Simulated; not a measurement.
# Relaxation around a Br interstitial in SrBr₂

A Br interstitial in SrBr₂, a crystal with space group Pnma: charge state −1, in a supercell of 73 atoms. The atoms were relaxed with PBEsol.

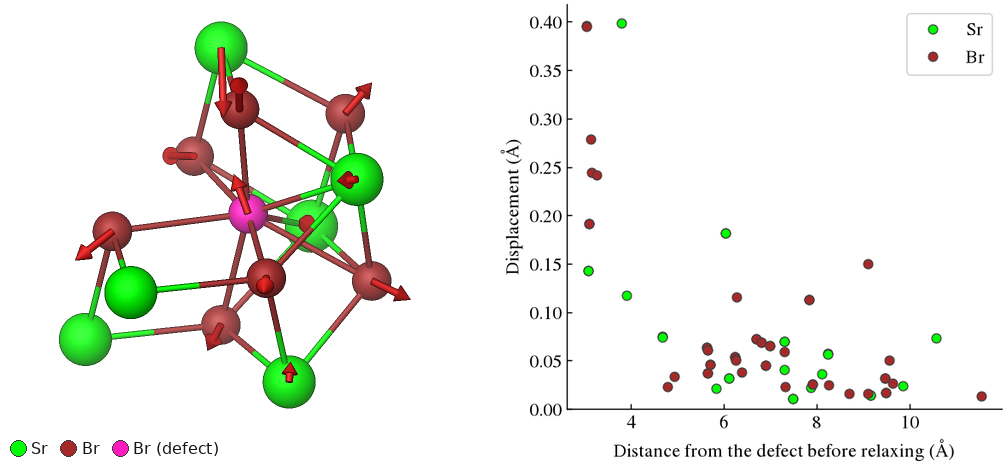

Left: the surroundings of the defect before relaxing, with arrows 4 times as long as the displacements. Right: how far each other atom moves.

The nearest neighbours of the Br atom are seven Br and two Sr. Some of them move toward it and others away: Br from 3.05–3.26 Å to 3.27–3.56 Å; Sr from 3.07 Å to 2.97 Å. One Sr from farther out comes as near as that, 3.17 Å away. Br itself leaves the site's centre by 0.24 Å. The largest displacement of another atom is 0.40 Å; beyond 5.6 Å, half the shortest distance between a defect and its periodic image, no atom moves by more than 0.19 Å.

Run time: 3.1 min on 4 threads of Intel Xeon Platinum 8259CL at 2.50GHz (Skylake/Cascade Lake), shared host (relaxation of atoms, PBEsol, Sr24Br49, 73 atoms, charge -1, k-mesh 1×1×1, cutoff 420 eV).
